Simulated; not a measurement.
## Bands, cutoff and cost in G0W0 for HfS2 (layers cut from the bulk crystal)

How do accuracy and time trade against each other in G0W0 on HfS2 (layers cut from the bulk crystal)?

Method: G0W0 on PBE, plane waves, PAW; PAW set soft_1.

## (1) Starting point

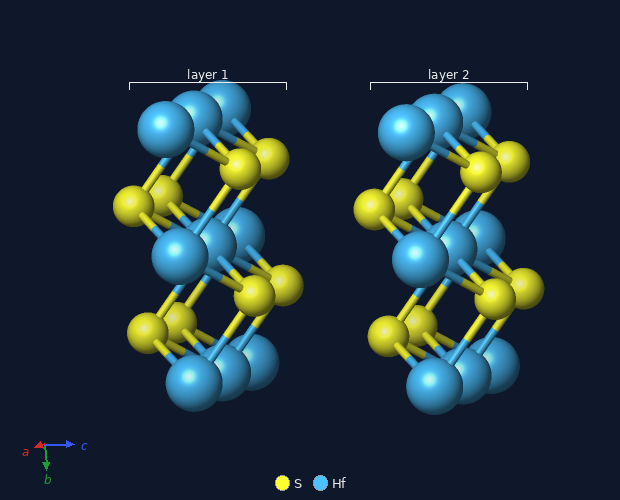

Start, viewed from the side, with the c axis across the page; sulfur yellow, hafnium blue. 2×2×1 cells are drawn. Some periodic images of atoms are drawn too.

The cell holds 6 atoms: 4 S and 2 Hf. Cell: a = 3.616 Å, b = 3.616 Å, c = 40.600 Å, α = 90.0°, β = 90.0°, γ = 120.0°. It derives from HfS2. Regions: layer 1, 3 atoms (2 S and 1 Hf); layer 2, 3 atoms (2 S and 1 Hf). Vacuum lies along c.

The structure was relaxed with PBE-D3(BJ). The runs that relaxed it are not among those shown. Spin-orbit coupling is left out unless a step names it. The Coulomb interaction is cut off across the vacuum.

## (2) 154 empty bands, screening to 28 eV

Now the one-shot GW correction: screening in the RPA, then the self-energy of the levels asked for. This step takes PAW set soft_1 files.

Input file input.yaml:

```yaml
crystal:
  lattice:
    - [3.6160526248, 0.0, 0.0]
    - [-1.8080263124, 3.1315934345, 0.0]
    - [0.0, 0.0, 40.6]
  atoms:
    - { symbol: S, position: [0.3333333333, 0.6666666667, 0.3928857554] }
    - { symbol: Hf, position: [0.0, 0.0, 0.4287355543] }
    - { symbol: S, position: [0.6666666667, 0.3333333333, 0.4645152902] }
    - { symbol: S, position: [0.3333333333, 0.6666666667, 0.5354847098] }
    - { symbol: Hf, position: [0.0, 0.0, 0.5712644457] }
    - { symbol: S, position: [0.6666666667, 0.3333333333, 0.6071142446] }
  periodic: [true, true, false]
kpoints:
  mp_grid: { grid: [6, 6, 1] }
hamiltonian:
  xc: pbe
  pseudopotentials: { kind: paw, paw: { folder: soft_1 } }
scf:
  occupations: { method: fixed }
gw:
  n_empty_bands: 154
  ecut_chi: 28
  qp_bands: [v2, c2]
  qp_kpoints: band_edges
  screening: { model: contour_deformation }
```

Run with:

```
dft run input.yaml --threads 4 --pin off --max-ram 17510MiB --backend cpu --events-out ev --progress --plain --runs-dir out
```

Numbers of over 12 decimals in the logs are rounded to 6 here.

Output:

```text
Engine: dft, aarch64-unknown-linux-gnu
Pseudopotentials: kind: paw
Pseudopotential: S, paw, valence charge 6, recommended cutoff 420 eV (normal), soft_1/S.paw
Pseudopotential: Hf, paw, valence charge 26, recommended cutoff 420 eV (normal), soft_1/Hf.paw
Functional definition: PBE
  parameter kappa = 0.804
  parameter beta = 0.066725
  exchange = pbe_x(kappa = kappa, mu = beta*pi^2/3)
  correlation = pbe_c(beta = beta)
Crystal: 6 atoms, lattice volume = 459.755 Å³
Basis set: ecut = 420 eV, 8871 PW (Γ)
Bands: 46, of which v1, the nominal top of the filled ones, is band 38 counted from 1 (37 counted from 0)
Symmetry: 12 space group operations
Space group: P-3m1 (ITA 164), of the structure as read, at distance tolerance 7.7e-5 Å
k-points: 7 of 36
Non-local potential: S, projectors of the file, l = 0: 2, l = 1: 2, l = 2: 1
Non-local potential: Hf, projectors of the file, l = 0: 3, l = 1: 2, l = 2: 2, l = 3: 3
PAW form: soft (Blöchl's): semilocal exchange-correlation on the pseudo side does not see the compensation charge
PAW one-centre angular grid: S, 110 points (default); XC on 64 Gauss nodes
PAW one-centre angular grid: Hf, 590 points (default); XC on 64 Gauss nodes
Initial density: superposition of atomic densities (neutral atoms: chi_scale 0, normalization atom)
Initial wavefunctions: pseudopotential atomic-orbital guess
Functional: x = pbe(κ = 0.804, μ = 0.219515), c = pbe(β = 0.066725)
SCF iter   1: F=—  HF=-35063.761707 eV  |F-HF|=—  |Δ(HF+E_count)|=         —  Δρ=2.84e-2  dr2=5.95e0  ethr=3.10e-3  ⟨swp⟩=7.0  Hψ=1551  notcnv=0  defer=39
preconditioner: auto → Resta (q_TF=auto, 2.021 Å⁻¹)  ε∞=2.3  [insulator: Δε(μ)=2.099 eV  Ē_g=11.602 eV  n_scr=44 (ndim 8)  ℏωp=13.4 eV  f_vac=0.699  ε∞_Penn≈2.3  vacuum switching on, ρ_ref=9.8e-3 e/Å³]
SCF iter   2: F=—  HF=-35062.112653 eV  |F-HF|=—  |Δ(HF+E_count)|=    1.65e0  Δρ=1.11e-2  dr2=6.61e-1  ethr=3.10e-3  ⟨swp⟩=4.3  Hψ=785  notcnv=0  defer=38
SCF iter   3: F=—  HF=-35062.009160 eV  |F-HF|=—  |Δ(HF+E_count)|=   1.03e-1  Δρ=5.62e-3  dr2=1.31e-1  ethr=8.70e-4  ⟨swp⟩=3.4  Hψ=732  notcnv=0  defer=40
SCF iter   4: F=—  HF=-35062.009937 eV  |F-HF|=—  |Δ(HF+E_count)|=   7.76e-4  Δρ=2.49e-3  dr2=1.75e-2  ethr=1.73e-4  ⟨swp⟩=3.3  Hψ=674  notcnv=0  defer=42
SCF iter   5: F=—  HF=-35062.014170 eV  |F-HF|=—  |Δ(HF+E_count)|=   4.23e-3  Δρ=6.04e-4  dr2=7.42e-3  ethr=2.31e-5  ⟨swp⟩=4.0  Hψ=715  notcnv=0  defer=42
SCF iter   6: F=—  HF=-35062.012755 eV  |F-HF|=—  |Δ(HF+E_count)|=   1.42e-3  Δρ=2.97e-4  dr2=2.01e-3  ethr=9.76e-6  ⟨swp⟩=4.1  Hψ=597  notcnv=0  defer=42
SCF iter   7: F=—  HF=-35062.012478 eV  |F-HF|=—  |Δ(HF+E_count)|=   2.76e-4  Δρ=1.21e-4  dr2=6.62e-5  ethr=2.64e-6  ⟨swp⟩=3.1  Hψ=568  notcnv=0  defer=42
SCF iter   8: F=—  HF=-35062.012513 eV  |F-HF|=—  |Δ(HF+E_count)|=   3.42e-5  Δρ=5.17e-5  dr2=1.04e-5  ethr=8.71e-8  ⟨swp⟩=3.1  Hψ=789  notcnv=0  defer=40
SCF iter   9: F=—  HF=-35062.012522 eV  |F-HF|=—  |Δ(HF+E_count)|=   9.64e-6  Δρ=2.47e-5  dr2=2.17e-6  ethr=1.36e-8  ⟨swp⟩=2.9  Hψ=657  notcnv=0  defer=40
SCF iter  10: F=—  HF=-35062.012522 eV  |F-HF|=—  |Δ(HF+E_count)|=   1.63e-7  Δρ=1.18e-5  dr2=5.54e-7  ethr=2.86e-9  ⟨swp⟩=2.9  Hψ=677  notcnv=0  defer=40
SCF iter  11: F=-35062.012522 eV  HF=-35062.012522 eV  |F-HF|=8.10e-9  |Δ(HF+E_count)|=   1.54e-7  Δρ=1.22e-6  dr2=1.04e-8  ethr=1.32e-10  ⟨swp⟩=22.4  Hψ=2340  notcnv=0
SCF 1 converged in 11 iterations: F = -35062.012522 eV  dr2 = 1.04e-8
  greatest PAW one-centre occupation: 0.999 electrons in one spin orbital (limit 2), on the Hf atom at site 4 (counted from 0), in its partial waves of l = 0
NSCF: frozen V_eff on 7 k-points
G₀W₀ screening: q 1/7
[... further progress lines ...]
SCF converged after 11 iterations
Free energy (F): -35062.012522 eV
Harris-Foulkes:  -35062.012522 eV  (|F-HF|=8.10e-9)
Internal energy: -35062.012522 eV  (E = F + TS)
E sigma→0 (E₀):  -35062.012522 eV
Fermi energy:    -6.319171 eV
--- Per-component energies (eV) ---
  E_band       = -1580.643953
  E_kinetic    = 1232.900511
  E_local      = -324787.365262  (includes V_loc(G=0)·N_el)
  E_nonlocal   = 260.167358
  E_hartree    = 161355.424030
  E_xc         = -888.015161
  E_vxc        = -839.397474  (∫ρ·V_xc dr)
  E_paw        = -17829.696202  (= ΣΔE_a)
  E_vpaw       = -157.811082  (= ΣTr[D̂ρ^β])
  E_aug_tail   = 0.000163  (compensation charges beyond the density's cutoff)
  E_ewald      = 145594.572042
  E_smearing   = -0.000000  (= −TS)
  E_closure    = -0.000000  (closes the sum)
  Σ components = -35062.012522   (vs F -35062.012522, Δ=0.00e0)
--- Band table (eV; the first three rows and the last of 7) ---
  k-point 0: bands = [... 34 lower, -6.4042, -6.4042, -6.3192, -6.3192, -4.3095, -4.3095, -4.2824, -4.2824, ... 4 higher]
  k-point 1: bands = [... 34 lower, -7.0808, -7.0068, -6.8919, -6.5518, -4.4486, -4.4261, -3.5238, -3.5130, ... 4 higher]
  k-point 2: bands = [... 34 lower, -7.5054, -7.4727, -7.3358, -7.0442, -4.9874, -4.9195, -2.6238, -2.5716, ... 4 higher]
  k-point 6: bands = [... 34 lower, -8.3462, -8.1527, -8.1527, -8.0218, -3.5888, -3.4803, -2.8496, -2.8496, ... 4 higher]
--- G₀W₀: contour deformation, 7 samples at zero and on the imaginary axis and 1 off it, 36 q-points, 154 empty bands' worth ---
  eigenvalues of the whole cell's RPA ε∞ on this k-mesh (on a slab, of 1 + 4πα/V) = 1.2273, 4.1647, 4.1647; static W/v taken at q = 0 is 0.411903
  gw.qp_kpoints: band_edges: 4 of 7 stored k-points solved, in 1 pass; an edge of the gap read off the rows below is read off those points alone
    valence top: of the k-points left out ik 4 came nearest to being solved in a further pass, in band 38 (counted from 1, as in the quasiparticle table): it holds the edge there only if its correction is more favourable than any solved in that band by at least 0.577 eV; those differ by 0.140 eV
    conduction bottom: of the k-points left out ik 5 came nearest to being solved in a further pass, in band 39 (counted from 1, as in the quasiparticle table): it holds the edge there only if its correction is more favourable than any solved in that band by at least 0.886 eV; those differ by 0.173 eV
    ik  band        ε_KS         Σx   Σc(E_QP)       V_xc       Z   E_QP_lin       E_QP  E_QP is
     0    37     -6.3192   -18.6550     2.2900   -16.3851  0.7500    -6.2991    -6.2991  root
     0    38     -6.3192   -18.6550     2.2900   -16.3851  0.7500    -6.2991    -6.2991  root
     0    39     -4.3095   -10.7417    -4.0400   -15.8705  0.7499    -3.1744    -3.2206  root
     0    40     -4.3095   -10.7417    -4.0400   -15.8705  0.7499    -3.1744    -3.2206  root
     1    37     -6.8919   -18.1709     2.2273   -15.9265  0.7446    -6.9089    -6.9089  root
     1    38     -6.5518   -18.1257     2.4347   -15.6513  0.7420    -6.5916    -6.5916  root
     1    39     -4.4486   -10.4594    -3.8154   -15.2940  0.7520    -3.3912    -3.4294  root
     1    40     -4.4261   -10.4575    -3.8464   -15.3285  0.7507    -3.3624    -3.4016  root
     2    37     -7.3358   -18.4048     2.5686   -15.7401  0.7389    -7.4321    -7.4319  root
     2    38     -7.0442   -18.1675     2.5955   -15.4879  0.7349    -7.1284    -7.1282  root
     2    39     -4.9874   -10.0676    -3.5477   -14.5542  0.7558    -4.0194    -4.0486  root
     2    40     -4.9195   -10.2432    -3.4988   -14.6912  0.7549    -3.9404    -3.9703  root
     3    37     -7.3708   -18.1403     2.7159   -15.2915  0.7312    -7.5042    -7.5036  root
     3    38     -7.3350   -18.6629     2.7272   -15.8163  0.7389    -7.4548    -7.4544  root
     3    39     -5.1827   -10.2197    -3.3697   -14.5053  0.7559    -4.2403    -4.2667  root
     3    40     -5.1087   -10.3727    -3.3323   -14.6344  0.7551    -4.1515    -4.1794  root
```

It took 46 s on 4 threads of Arm Neoverse V2, shared host; peak memory 1.4 GiB; 2.9 min of CPU time.

Reading the cycles: dr2 is the Hartree energy of the density residual (eV), the measure of convergence; HF is the Harris–Foulkes estimate of the energy, which meets the free energy F at convergence.

Numbers from this step:

```
bands summed                                 : 192
plane waves in the screening matrix          : 173
q-points in the mesh                         : 36
G0W0 gap on the mesh                         : 2.032 eV
k of the valence top                         : 0, 0, 0
k of the conduction bottom                   : 0, -0.5, 0
starting gap on the mesh                     : 1.137 eV
Z at the valence top                         : 0.7500
Z at the conduction bottom                   : 0.7559
least direct G0W0 gap on the computed points : 3.078 eV
```

The gap on the mesh goes from 1.14 eV to 2.03 eV, a correction of +0.90 eV. Between the two edge states, bare exchange in place of the xc potential would open the gap by 6.56 eV, and correlation takes back 5.66 eV.

## (3) 369 empty bands, screening to 50 eV

Another rung: the empty bands reach about as high as the screening cutoff, so the two stay in balance.

input.yaml, as its differences from that of step 2:

```diff
@@ -20,5 +20,6 @@
   occupations: { method: fixed }
+  convergence: { dr2_threshold: 1.0e-10 }
 gw:
-  n_empty_bands: 154
-  ecut_chi: 28
+  n_empty_bands: 369
+  ecut_chi: 50.0
   qp_bands: [v2, c2]
```

Output:

```text
[...]
Crystal: 6 atoms, lattice volume = 459.755 Å³
Basis set: ecut = 420 eV, 8871 PW (Γ)
Bands: 46, of which v1, the nominal top of the filled ones, is band 38 counted from 1 (37 counted from 0)
Symmetry: 12 space group operations
[...]
k-points: 7 of 36
[...]
SCF iter   1: F=—  HF=-35063.761707 eV  |F-HF|=—  |Δ(HF+E_count)|=         —  Δρ=2.84e-2  dr2=5.95e0  ethr=3.10e-3  ⟨swp⟩=7.0  Hψ=1551  notcnv=0  defer=39
[...]
SCF iter  14: F=-35062.012522 eV  HF=-35062.012522 eV  |F-HF|=7.28e-11  |Δ(HF+E_count)|=  2.18e-10  Δρ=5.41e-8  dr2=1.82e-11  ethr=1.00e-12  ⟨swp⟩=23.0  Hψ=1868  notcnv=0
SCF 1 converged in 14 iterations: F = -35062.012522 eV  dr2 = 1.82e-11
[...]
NSCF: frozen V_eff on 7 k-points
G₀W₀ screening: q 1/7
[... further progress lines ...]
SCF converged after 14 iterations
Free energy (F): -35062.012522 eV
[...]
Internal energy: -35062.012522 eV  (E = F + TS)
E sigma→0 (E₀):  -35062.012522 eV
Fermi energy:    -6.319120 eV
[...]
--- Band table (eV; the first three rows and the last of 7) ---
  k-point 0: bands = [... 34 lower, -6.4041, -6.4041, -6.3191, -6.3191, -4.3095, -4.3095, -4.2824, -4.2824, ... 4 higher]
  k-point 1: bands = [... 34 lower, -7.0808, -7.0068, -6.8919, -6.5518, -4.4486, -4.4261, -3.5237, -3.5129, ... 4 higher]
  k-point 2: bands = [... 34 lower, -7.5054, -7.4727, -7.3358, -7.0441, -4.9874, -4.9195, -2.6238, -2.5716, ... 4 higher]
  k-point 6: bands = [... 34 lower, -8.3462, -8.1527, -8.1527, -8.0218, -3.5888, -3.4803, -2.8496, -2.8496, ... 4 higher]
[...]
0    37     -6.3191   -18.6550     2.0290   -16.3851  0.7405    -6.5615    -6.5600  root
     0    38     -6.3191   -18.6550     2.0290   -16.3851  0.7405    -6.5615    -6.5600  root
     0    39     -4.3095   -10.7417    -4.3194   -15.8705  0.7431    -3.4774    -3.5001  root
     0    40     -4.3095   -10.7417    -4.3194   -15.8705  0.7431    -3.4774    -3.5001  root
     1    37     -6.8919   -18.1708     1.9742   -15.9265  0.7360    -7.1640    -7.1620  root
     1    38     -6.5518   -18.1257     2.1944   -15.6512  0.7324    -6.8340    -6.8318  root
     1    39     -4.4486   -10.4594    -4.0809   -15.2940  0.7449    -3.6759    -3.6949  root
     1    40     -4.4261   -10.4575    -4.1136   -15.3285  0.7436    -3.6492    -3.6687  root
[...]
3    37     -7.3707   -18.1402     2.4948   -15.2915  0.7220    -7.7290    -7.7247  root
     3    38     -7.3349   -18.6629     2.4859   -15.8163  0.7306    -7.6999    -7.6956  root
     3    39     -5.1826   -10.2198    -3.6172   -14.5053  0.7489    -4.5017    -4.5143  root
     3    40     -5.1087   -10.3727    -3.5800   -14.6344  0.7478    -4.4137    -4.4270  root
```

Run time: 2.3 min. Hardware: 4 threads; peak memory 2.9 GiB; 9 min of CPU time.

Numbers from this step:

```yaml
bands_summed: 407
plane_waves_in_the_screening_matrix: 359
q_points_in_the_mesh: 36
g0w0_gap_on_the_mesh: 2.046 eV
k_of_the_valence_top: 0, 0, 0
k_of_the_conduction_bottom: 0, -0.5, 0
starting_gap_on_the_mesh: 1.136 eV
z_at_the_valence_top: 0.7405
z_at_the_conduction_bottom: 0.7489
least_direct_g0w0_gap_on_the_computed_points: 3.057 eV
```

Against the run with 6×6×1 mesh, 154 empty bands, screening to 28 eV, PAW set soft_1 files, the gap moves by +0.013 eV.

## (4) The runs together

Times are wall times on 4 threads of Arm Neoverse V2, shared host, good to a factor of about two.

| mesh | files | frequency | bands summed | cutoff (eV) | start (eV) | G0W0 (eV) | time | host memory (GiB) |
| --- | --- | --- | --- | --- | --- | --- | --- | --- |
| 6×6×1 | PAW set soft_1 | contour deformation | 192 | 28 | 1.137 | 2.032 | 46 s | 1.4 |
| 6×6×1 | PAW set soft_1 | contour deformation | 407 | 50 | 1.136 | 2.046 | 2.3 min | 2.9 |

The parts of the quasiparticle energy at the two band edges (eV; QP = start + Σx + Σc − Vxc):

| run | edge | start | Σx | Σc | Vxc | Z | QP |
| --- | --- | --- | --- | --- | --- | --- | --- |
| 192 bands | valence top | -6.32 | -18.66 | 2.29 | -16.39 | 0.75 | -6.30 |
| 192 bands | conduction bottom | -5.18 | -10.22 | -3.37 | -14.51 | 0.76 | -4.27 |
| 407 bands | valence top | -6.32 | -18.66 | 2.03 | -16.39 | 0.74 | -6.56 |
| 407 bands | conduction bottom | -5.18 | -10.22 | -3.62 | -14.51 | 0.75 | -4.51 |

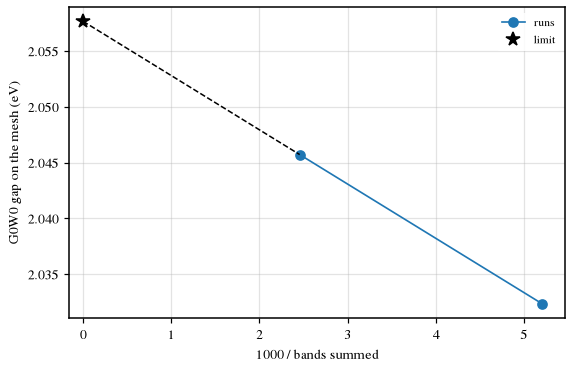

The gap against one over the number of bands; the dashed line carries the two highest rungs to the limit.

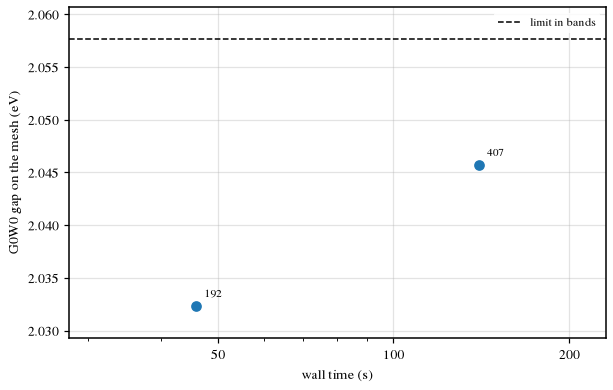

Result against wall time.

## (5) Results

| Property | Result |
| --- | --- |
| 192 bands, 28 eV | 2.032 eV |
| 407 bands, 50 eV | 2.046 eV |
| estimated limit in bands and cutoff | 2.06 eV |
| mesh and start | 6×6×1, PBE |

In words: A line in one over the bands through the two rungs gives 2.06 eV, +0.01 eV from the top rung; with two points alone it is an unchecked estimate. The rungs stand 0.03 eV (192 bands) and 0.01 eV (407 bands) from it. From 192 to 407 bands the gap moves by +0.01 eV while the time grows 3.0-fold. Σc changes by −0.26 eV at the valence top and −0.25 eV at the conduction bottom, so the levels themselves move more than the gap between them. The mesh in the plane is coarse for a sheet; gap and any exciton binding can still move on denser ones. The many-body steps are scalar-relativistic: spin-orbit coupling is not in them.

[Paths, hosts, dates, memory and timing lines, banners, echoed tables and standing remarks are left out of the program output.]

[Logs are printed without paths, hosts, clocks, repeated set-up lines and the standing remarks that a program may print on its own settings, such as how far it seeks lower states.]

[Runs of the session that timed out or met a known fault of the program may be left out.]

[Cells called generated may have been cut or substituted from an entry of the Crystallography Open Database or the Materials Project.]

[Hosts, paths, dates, database ids (printed as entryN), source tags and the programs' standing remarks are cut or masked in the printed files.]
